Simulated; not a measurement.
**C₃H₆FN: a few steps of dynamics**

What does C₃H₆FN do in its first 25 fs at constant energy, with the temperature set to 1500 K?

The runs use an electronic-structure code, Gaussian basis; BLYP/def2-SVP with D3(BJ) dispersion.

## Step 1: Structure used throughout

The structure was relaxed beforehand with PBE0-D4 in a triple-zeta def2 set.

SMILES `CCC(=N)F`, 11 atoms, charge 0, spin multiplicity 1.

Atoms are counted from 1 here; the program's logs count them from 0.

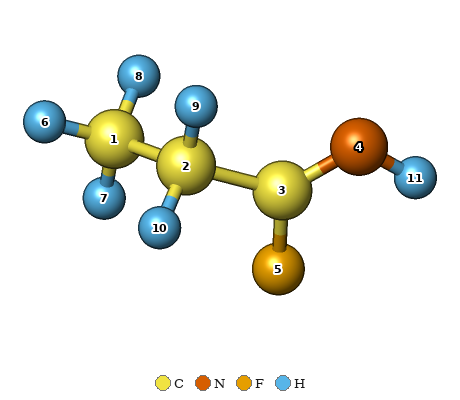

The geometry (carbon yellow, nitrogen orange, fluorine amber, hydrogen blue); atoms are numbered from 1 in the order of the file.

## Step 2: The run

in.yaml

```yaml
crystal:
  periodic: [false, false, false]
  atoms:
    - {symbol: C, position_ang: [-0.462663, 0.647909, 1.170646]}
    - {symbol: C, position_ang: [-0.304649, 0.517850, -0.340253]}
    - {symbol: C, position_ang: [0.539929, -0.642382, -0.726925]}
    - {symbol: N, position_ang: [0.177195, -1.631404, -1.393419]}
    - {symbol: F, position_ang: [1.805654, -0.518788, -0.253745]}
    - {symbol: H, position_ang: [-1.080650, 1.514245, 1.411309]}
    - {symbol: H, position_ang: [0.504173, 0.774895, 1.659703]}
    - {symbol: H, position_ang: [-0.944298, -0.237925, 1.589551]}
    - {symbol: H, position_ang: [-1.270242, 0.391437, -0.829159]}
    - {symbol: H, position_ang: [0.162408, 1.422404, -0.743613]}
    - {symbol: H, position_ang: [0.938542, -2.295242, -1.523595]}
basis:
  gaussian: {orbitals: def2-SVP}
magnetization: {spin_polarized: true, initial_magnetization: 0}
hamiltonian: {xc: {name: BLYP}, dispersion: d3bj}
md: {timestep: 0.5 fs, n_steps: 50, ensemble: nve, temperature: 1500, initial_velocities: maxwell_boltzmann, seed: 804}
```

Launch:

```bash
> dft run in.yaml --threads 4 --pin off --events-out ev --progress --plain --max-ram 10444MiB
```

Output:

```text
Functional definition: BLYP
  name "BLYP"
  cite "Becke, Phys. Rev. A 38, 3098 (1988) doi:10.1103/PhysRevA.38.3098"
  cite "Lee, Yang & Parr, Phys. Rev. B 37, 785 (1988) doi:10.1103/PhysRevB.37.785"
  parameter beta = 0.0042
  parameter a = 0.04918
  parameter b = 0.132
  parameter c = 0.2533
  parameter d = 0.349
  exchange = b88_x(beta = beta)
  correlation = lyp_c(a = a, b = b, c = c, d = d)
1142 factors; their error is unknown
mean field evaluation 1: about -7394.7475 eV, gradient 5.3e1 eV
mean field evaluation 2: about -7369.6392 eV, gradient 8.7e1 eV
mean field evaluation 4: about -7407.4445 eV, gradient 6.0e0 eV
mean field evaluation 8: about -7407.5950 eV, gradient 2.1e-1 eV
mean field evaluation 16: about -7407.5287 eV, gradient 2.0e-4 eV
mean field -7407.52866432 eV, -272.2216574104 hartree, gradient 2.9e-5 eV, S^2 0.000000; 0 other end points of the search recorded, 0 dependent functions left out
the calculation of the forces begins
reference -7407.52895366 eV, -272.2216680436 hartree; 20, 20 occupied and 80, 80 virtual orbitals, 1142 factors
md step     0: t =     0.00 fs  T =  1500.0 K  F+E_penalty+E_count = -7407.92567616 eV  E_kin = 1.745010 eV  conserved = -7406.18066617 eV  (32 SCF iters)
these checks for a lower state are left out or cut short: starts, cluster_reference, orbital_swaps, neighbouring_geometries, increment
1142 factors; their error is unknown
mean field -7407.51318612 eV, -272.2210885972 hartree, gradient 2.4e-5 eV, S^2 0.000000; 0 other end points of the search recorded, 0 dependent functions left out
the calculation of the forces begins
reference -7407.51347564 eV, -272.2210992368 hartree; 20, 20 occupied and 80, 80 virtual orbitals, 1142 factors
md step     1: t =     0.50 fs  T =  1486.4 K  F+E_penalty+E_count = -7407.90917381 eV  E_kin = 1.729196 eV  conserved = -7406.17997820 eV  (34 SCF iters, 3 dispersion substeps)
these checks for a lower state are left out or cut short: starts, cluster_reference, orbital_swaps, neighbouring_geometries, increment
1142 factors; their error is unknown
mean field evaluation 32: about -7407.4460 eV, gradient 2.4e-5 eV
mean field -7407.44602860 eV, -272.2186206037 hartree, gradient 2.4e-5 eV, S^2 0.000000; 0 other end points of the search recorded, 0 dependent functions left out
the calculation of the forces begins
reference -7407.44631835 eV, -272.2186312518 hartree; 20, 20 occupied and 80, 80 virtual orbitals, 1142 factors
md step     2: t =     1.00 fs  T =  1428.9 K  F+E_penalty+E_count = -7407.84091269 eV  E_kin = 1.662337 eV  conserved = -7406.17857538 eV  (34 SCF iters, 3 dispersion substeps)
[... from here on, the SCF cycles and remarks between the steps are left out ...]
md step     3: t =     1.50 fs  T =  1344.9 K  F+E_penalty+E_count = -7407.74166631 eV  E_kin = 1.564561 eV  conserved = -7406.17710497 eV  (33 SCF iters, 3 dispersion substeps)
md step     4: t =     2.00 fs  T =  1252.9 K  F+E_penalty+E_count = -7407.63363002 eV  E_kin = 1.457536 eV  conserved = -7406.17609412 eV  (34 SCF iters, 3 dispersion substeps)
md step     5: t =     2.50 fs  T =  1166.2 K  F+E_penalty+E_count = -7407.53237545 eV  E_kin = 1.356672 eV  conserved = -7406.17570302 eV  (34 SCF iters, 3 dispersion substeps)
md step     6: t =     3.00 fs  T =  1090.4 K  F+E_penalty+E_count = -7407.44420148 eV  E_kin = 1.268469 eV  conserved = -7406.17573210 eV  (33 SCF iters, 3 dispersion substeps)
md step     7: t =     3.50 fs  T =  1025.5 K  F+E_penalty+E_count = -7407.36884796 eV  E_kin = 1.192982 eV  conserved = -7406.17586565 eV  (34 SCF iters, 3 dispersion substeps)
md step     8: t =     4.00 fs  T =   969.8 K  F+E_penalty+E_count = -7407.30410939 eV  E_kin = 1.128189 eV  conserved = -7406.17592064 eV  (34 SCF iters, 3 dispersion substeps)
md step     9: t =     4.50 fs  T =   922.2 K  F+E_penalty+E_count = -7407.24869457 eV  E_kin = 1.072778 eV  conserved = -7406.17591639 eV  (34 SCF iters, 3 dispersion substeps)
md step    10: t =     5.00 fs  T =   882.1 K  F+E_penalty+E_count = -7407.20215820 eV  E_kin = 1.026171 eV  conserved = -7406.17598717 eV  (35 SCF iters, 3 dispersion substeps)
md step    11: t =     5.50 fs  T =   848.3 K  F+E_penalty+E_count = -7407.16307108 eV  E_kin = 0.986817 eV  conserved = -7406.17625368 eV  (34 SCF iters, 3 dispersion substeps)
md step    12: t =     6.00 fs  T =   817.2 K  F+E_penalty+E_count = -7407.12734749 eV  E_kin = 0.950625 eV  conserved = -7406.17672286 eV  (34 SCF iters, 3 dispersion substeps)
md step    13: t =     6.50 fs  T =   783.1 K  F+E_penalty+E_count = -7407.08827729 eV  E_kin = 0.911042 eV  conserved = -7406.17723505 eV  (34 SCF iters, 3 dispersion substeps)
md step    14: t =     7.00 fs  T =   740.6 K  F+E_penalty+E_count = -7407.03903010 eV  E_kin = 0.861545 eV  conserved = -7406.17748551 eV  (35 SCF iters, 3 dispersion substeps)
md step    15: t =     7.50 fs  T =   687.7 K  F+E_penalty+E_count = -7406.97719592 eV  E_kin = 0.800033 eV  conserved = -7406.17716313 eV  (35 SCF iters, 3 dispersion substeps)
md step    16: t =     8.00 fs  T =   630.0 K  F+E_penalty+E_count = -7406.90908479 eV  E_kin = 0.732856 eV  conserved = -7406.17622890 eV  (35 SCF iters, 3 dispersion substeps)
md step    17: t =     8.50 fs  T =   579.9 K  F+E_penalty+E_count = -7406.84976393 eV  E_kin = 0.674629 eV  conserved = -7406.17513534 eV  (37 SCF iters, 3 dispersion substeps)
md step    18: t =     9.00 fs  T =   551.3 K  F+E_penalty+E_count = -7406.81598868 eV  E_kin = 0.641340 eV  conserved = -7406.17464832 eV  (33 SCF iters, 3 dispersion substeps)
md step    19: t =     9.50 fs  T =   550.0 K  F+E_penalty+E_count = -7406.81503784 eV  E_kin = 0.639826 eV  conserved = -7406.17521168 eV  (36 SCF iters, 3 dispersion substeps)
md step    20: t =    10.00 fs  T =   569.1 K  F+E_penalty+E_count = -7406.83848202 eV  E_kin = 0.662006 eV  conserved = -7406.17647647 eV  (35 SCF iters, 3 dispersion substeps)
md step    21: t =    10.50 fs  T =   592.8 K  F+E_penalty+E_count = -7406.86726021 eV  E_kin = 0.689655 eV  conserved = -7406.17760532 eV  (35 SCF iters, 3 dispersion substeps)
md step    22: t =    11.00 fs  T =   606.7 K  F+E_penalty+E_count = -7406.88377646 eV  E_kin = 0.705761 eV  conserved = -7406.17801595 eV  (36 SCF iters, 3 dispersion substeps)
md step    23: t =    11.50 fs  T =   604.2 K  F+E_penalty+E_count = -7406.88062160 eV  E_kin = 0.702879 eV  conserved = -7406.17774259 eV  (36 SCF iters, 3 dispersion substeps)
md step    24: t =    12.00 fs  T =   587.4 K  F+E_penalty+E_count = -7406.86057527 eV  E_kin = 0.683390 eV  conserved = -7406.17718548 eV  (35 SCF iters, 3 dispersion substeps)
md step    25: t =    12.50 fs  T =   562.5 K  F+E_penalty+E_count = -7406.83109641 eV  E_kin = 0.654414 eV  conserved = -7406.17668288 eV  (36 SCF iters, 3 dispersion substeps)
md step    26: t =    13.00 fs  T =   535.5 K  F+E_penalty+E_count = -7406.79935205 eV  E_kin = 0.623026 eV  conserved = -7406.17632633 eV  (36 SCF iters, 3 dispersion substeps)
md step    27: t =    13.50 fs  T =   511.1 K  F+E_penalty+E_count = -7406.77064716 eV  E_kin = 0.594599 eV  conserved = -7406.17604855 eV  (36 SCF iters, 3 dispersion substeps)
md step    28: t =    14.00 fs  T =   492.9 K  F+E_penalty+E_count = -7406.74922138 eV  E_kin = 0.573446 eV  conserved = -7406.17577580 eV  (36 SCF iters, 3 dispersion substeps)
md step    29: t =    14.50 fs  T =   484.6 K  F+E_penalty+E_count = -7406.73926309 eV  E_kin = 0.563762 eV  conserved = -7406.17550107 eV  (36 SCF iters, 3 dispersion substeps)
md step    30: t =    15.00 fs  T =   489.7 K  F+E_penalty+E_count = -7406.74498525 eV  E_kin = 0.569703 eV  conserved = -7406.17528250 eV  (37 SCF iters, 3 dispersion substeps)
md step    31: t =    15.50 fs  T =   511.0 K  F+E_penalty+E_count = -7406.76972335 eV  E_kin = 0.594510 eV  conserved = -7406.17521302 eV  (36 SCF iters, 3 dispersion substeps)
md step    32: t =    16.00 fs  T =   549.4 K  F+E_penalty+E_count = -7406.81450195 eV  E_kin = 0.639117 eV  conserved = -7406.17538536 eV  (36 SCF iters, 3 dispersion substeps)
md step    33: t =    16.50 fs  T =   602.4 K  F+E_penalty+E_count = -7406.87662782 eV  E_kin = 0.700771 eV  conserved = -7406.17585651 eV  (37 SCF iters, 3 dispersion substeps)
md step    34: t =    17.00 fs  T =   663.9 K  F+E_penalty+E_count = -7406.94891661 eV  E_kin = 0.772315 eV  conserved = -7406.17660160 eV  (37 SCF iters, 3 dispersion substeps)
md step    35: t =    17.50 fs  T =   724.4 K  F+E_penalty+E_count = -7407.02024493 eV  E_kin = 0.842775 eV  conserved = -7406.17746970 eV  (36 SCF iters, 3 dispersion substeps)
md step    36: t =    18.00 fs  T =   773.5 K  F+E_penalty+E_count = -7407.07804584 eV  E_kin = 0.899876 eV  conserved = -7406.17817029 eV  (35 SCF iters, 3 dispersion substeps)
md step    37: t =    18.50 fs  T =   803.3 K  F+E_penalty+E_count = -7407.11282573 eV  E_kin = 0.934480 eV  conserved = -7406.17834555 eV  (33 SCF iters, 3 dispersion substeps)
md step    38: t =    19.00 fs  T =   812.9 K  F+E_penalty+E_count = -7407.12342885 eV  E_kin = 0.945653 eV  conserved = -7406.17777597 eV  (35 SCF iters, 3 dispersion substeps)
md step    39: t =    19.50 fs  T =   810.8 K  F+E_penalty+E_count = -7407.11991488 eV  E_kin = 0.943272 eV  conserved = -7406.17664318 eV  (35 SCF iters, 3 dispersion substeps)
md step    40: t =    20.00 fs  T =   812.2 K  F+E_penalty+E_count = -7407.12039240 eV  E_kin = 0.944811 eV  conserved = -7406.17558176 eV  (35 SCF iters, 3 dispersion substeps)
md step    41: t =    20.50 fs  T =   830.5 K  F+E_penalty+E_count = -7407.14143555 eV  E_kin = 0.966140 eV  conserved = -7406.17529559 eV  (36 SCF iters, 3 dispersion substeps)
md step    42: t =    21.00 fs  T =   869.7 K  F+E_penalty+E_count = -7407.18778051 eV  E_kin = 1.011791 eV  conserved = -7406.17598902 eV  (35 SCF iters, 3 dispersion substeps)
md step    43: t =    21.50 fs  T =   921.6 K  F+E_penalty+E_count = -7407.24929285 eV  E_kin = 1.072077 eV  conserved = -7406.17721588 eV  (35 SCF iters, 3 dispersion substeps)
md step    44: t =    22.00 fs  T =   970.5 K  F+E_penalty+E_count = -7407.30732588 eV  E_kin = 1.129026 eV  conserved = -7406.17829984 eV  (34 SCF iters, 3 dispersion substeps)
md step    45: t =    22.50 fs  T =  1002.2 K  F+E_penalty+E_count = -7407.34470579 eV  E_kin = 1.165892 eV  conserved = -7406.17881384 eV  (34 SCF iters, 3 dispersion substeps)
md step    46: t =    23.00 fs  T =  1008.9 K  F+E_penalty+E_count = -7407.35242824 eV  E_kin = 1.173712 eV  conserved = -7406.17871669 eV  (34 SCF iters, 3 dispersion substeps)
md step    47: t =    23.50 fs  T =   990.7 K  F+E_penalty+E_count = -7407.33074789 eV  E_kin = 1.152534 eV  conserved = -7406.17821363 eV  (34 SCF iters, 3 dispersion substeps)
md step    48: t =    24.00 fs  T =   953.2 K  F+E_penalty+E_count = -7407.28642610 eV  E_kin = 1.108866 eV  conserved = -7406.17756039 eV  (34 SCF iters, 3 dispersion substeps)
md step    49: t =    24.50 fs  T =   904.3 K  F+E_penalty+E_count = -7407.22898919 eV  E_kin = 1.052058 eV  conserved = -7406.17693105 eV  (34 SCF iters, 3 dispersion substeps)
these checks for a lower state are left out or cut short: starts, cluster_reference, orbital_swaps, neighbouring_geometries, increment
1142 factors; their error is unknown
mean field -7406.76955182 eV, -272.1937605407 hartree, gradient 2.6e-5 eV, S^2 0.000000; 0 other end points of the search recorded, 0 dependent functions left out
the calculation of the forces begins
reference -7406.76984252 eV, -272.1937712236 hartree; 20, 20 occupied and 80, 80 virtual orbitals, 1142 factors
1142 factors; their error is unknown
mean field evaluation 416: about -7406.8058 eV, gradient 2.7e0 eV
mean field -7406.76955182 eV, -272.1937605407 hartree, gradient 2.8e-5 eV, S^2 0.000000; 1 other end points of the search recorded, 0 dependent functions left out
the calculation of the forces begins
reference -7406.76984252 eV, -272.1937712236 hartree; 20, 20 occupied and 80, 80 virtual orbitals, 1142 factors
md step    50: t =    25.00 fs  T =   852.4 K  F+E_penalty+E_count = -7407.16800611 eV  E_kin = 0.991614 eV  conserved = -7406.17639196 eV  (33 SCF iters, 3 dispersion substeps)
Total energy: -7407.16829681 eV, -272.2084141487 hartree
Atom 0 at    -0.387068     0.599191     1.145251 Å, force    -1.623432    -3.226028     1.870503 eV/Å
Atom 1 at    -0.307505     0.581827    -0.333462 Å, force    -1.960576     0.182713    -3.702205 eV/Å
Atom 2 at     0.466446    -0.628996    -0.845520 Å, force     1.080349     1.425167     2.736988 eV/Å
Atom 3 at     0.229815    -1.731194    -1.359520 Å, force     0.077554    -1.461157    -0.854883 eV/Å
Atom 4 at     1.733455    -0.448865    -0.207019 Å, force     0.473497    -0.217137    -0.562446 eV/Å
Atom 5 at    -0.537712     1.518373     1.682392 Å, force    -0.127670     1.184643    -0.024537 eV/Å
Atom 6 at     0.584173     0.167606     1.412354 Å, force     0.134699     0.111712     0.911221 eV/Å
Atom 7 at    -1.225807    -0.145515     1.559982 Å, force     1.459150     1.164140    -0.722963 eV/Å
Atom 8 at    -1.318736     0.625968    -0.956598 Å, force     1.528666     0.173349     1.241904 eV/Å
Atom 9 at     0.330254     1.438599    -0.605538 Å, force    -0.112635     0.306063    -0.479207 eV/Å
Atom 10 at     1.116194    -2.307764    -1.245297 Å, force    -0.929602     0.356535    -0.414375 eV/Å
Dipole moment:     0.010031     0.181455     0.119897 e Å
```

It took 74 s on 4 threads of Arm Neoverse V1, shared host.

## Step 3: Frames and traces

Every 4 steps, with energies from the start:

```csv
time (fs),T (K),potential (meV),conserved (meV),C1–C2 (Å)
0.0,1500,0.0,0.00,1.525
2.0,1253,292.0,4.57,1.554
4.0,970,621.6,4.75,1.587
6.0,817,798.3,3.94,1.622
8.0,630,1016.6,4.44,1.655
10.0,569,1087.2,4.19,1.676
12.0,587,1065.1,3.48,1.680
14.0,493,1176.5,4.89,1.668
16.0,549,1111.2,5.28,1.644
18.0,774,847.6,2.50,1.614
20.0,812,805.3,5.08,1.580
22.0,971,618.3,2.37,1.539
24.0,953,639.3,3.11,1.498
```

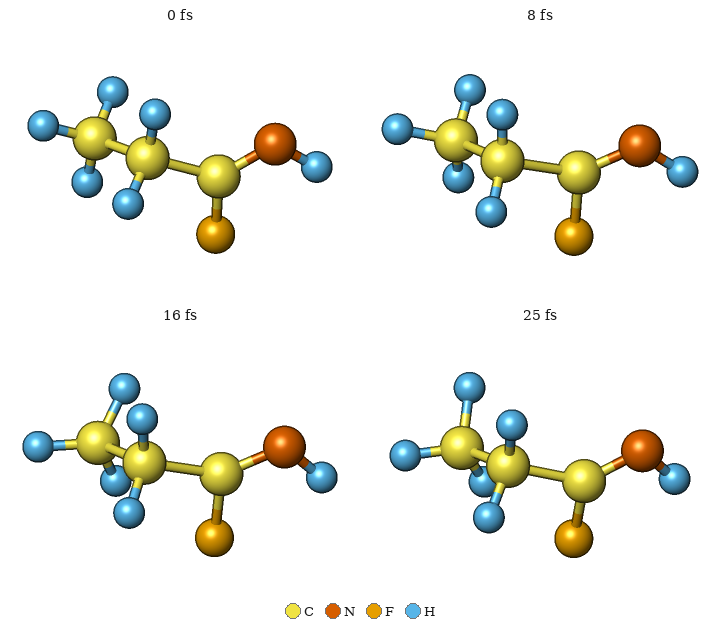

Four frames; sticks are those of the first frame.

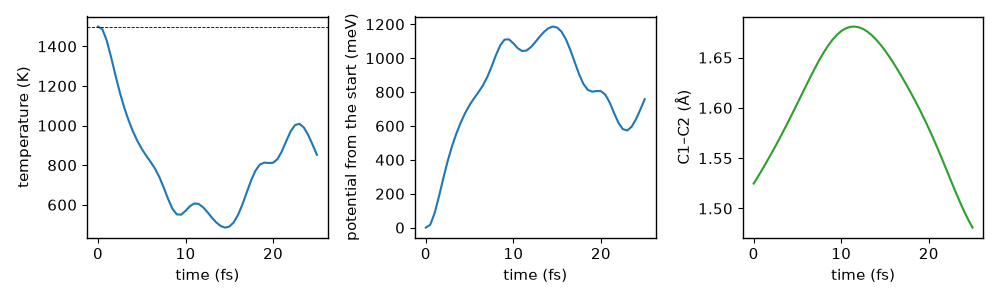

Temperature (the set value dashed), potential energy and the bond that swings most.

Positions (Å) and forces (eV/Å) at 25.0 fs:

```xyz
11

C    -0.387    0.599    1.145   -1.623   -3.226    1.871
C    -0.308    0.582   -0.333   -1.961    0.183   -3.702
C     0.466   -0.629   -0.846    1.080    1.425    2.737
N     0.230   -1.731   -1.360    0.078   -1.461   -0.855
F     1.733   -0.449   -0.207    0.473   -0.217   -0.562
H    -0.538    1.518    1.682   -0.128    1.185   -0.025
H     0.584    0.168    1.412    0.135    0.112    0.911
H    -1.226   -0.146    1.560    1.459    1.164   -0.723
H    -1.319    0.626   -0.957    1.529    0.173    1.242
H     0.330    1.439   -0.606   -0.113    0.306   -0.479
H     1.116   -2.308   -1.245   -0.930    0.357   -0.414
```

## Step 4: What came out

| quantity | value |
| --- | --- |
| length | 50 steps of 0.5 fs |
| temperature, first and last frame | 1500, 852 K |
| temperature, second half | mean 748 K, from 485 to 1009 K |
| swing of the potential | 1186 meV |
| largest change of the conserved energy | 6.02 meV |
| range of C1–C2 | 1.481 to 1.681 Å |

What this shows: The temperature starts at 1500 K and ranges from 485 to 1500 K; in so small a system it swings widely. The conserved energy moves by 6.02 meV, 0.5 % of the potential's swing, so the step is short enough for this stretch. C1–C2 swings most, by 0.20 Å; no bond breaks. A run of 25 fs gives no averages.
